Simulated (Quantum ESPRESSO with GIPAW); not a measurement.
# Reading a static ¹⁵N powder pattern: C₂H₃N

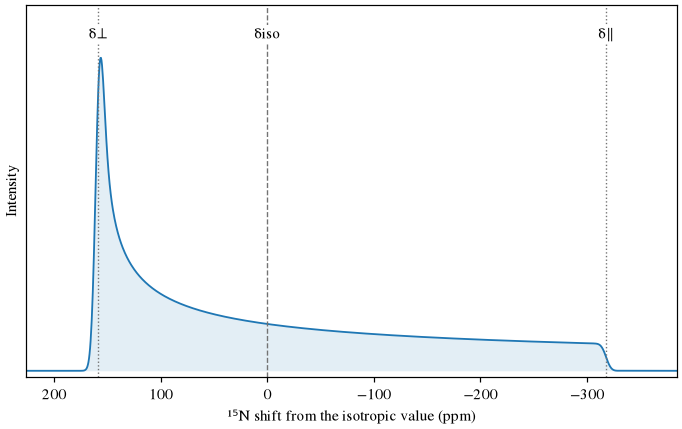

C₂H₃N, orthorhombic, space group Cmc2₁ (No. 36). Shieldings were computed by the GIPAW method with PBEsol in Quantum ESPRESSO, after the atoms had been relaxed in the given cell. The plot shows what the N site would give in a powder that doesn't spin, from the shielding tensor alone; couplings to other nuclei are left out, and 8.7 ppm of broadening is added. No reference line is used, so all values count from the isotropic shift.

Each N atom has one C at 1.17 Å. Two of the three principal shifts coincide, so the pattern has one high edge at δ⊥ = 159.0 ppm, where the field lies across the unique axis, and runs out at δ∥ = −318.0 ppm, where it lies along it. Far more crystallites have the axis across the field than along it, which is why the edge at δ⊥ is the high one. The span is 477.5 ppm. Fast spinning at the magic angle would gather all this into one line at zero, the mean of the three. The most shielded direction (δ₃₃) points along the short bond to C.

Measured cost of this study's runs, whether or not they are used above (PBEsol, H3C2N, 12 atoms, k-mesh 4×4×2, cutoff 55 Ry), all on 4 MPI ranks of Arm Neoverse V1, shared host:

| program | run | wall time |
| --- | --- | --- |
| Quantum ESPRESSO's pw.x | SCF | 18 s |
| Quantum ESPRESSO's gipaw.x | NMR shieldings | 2.3 min |

Each time is that of one step. Some steps read the files of earlier runs, which need not all be listed here.

[This study's Quantum ESPRESSO runs used a patched development version (8.0dev).]
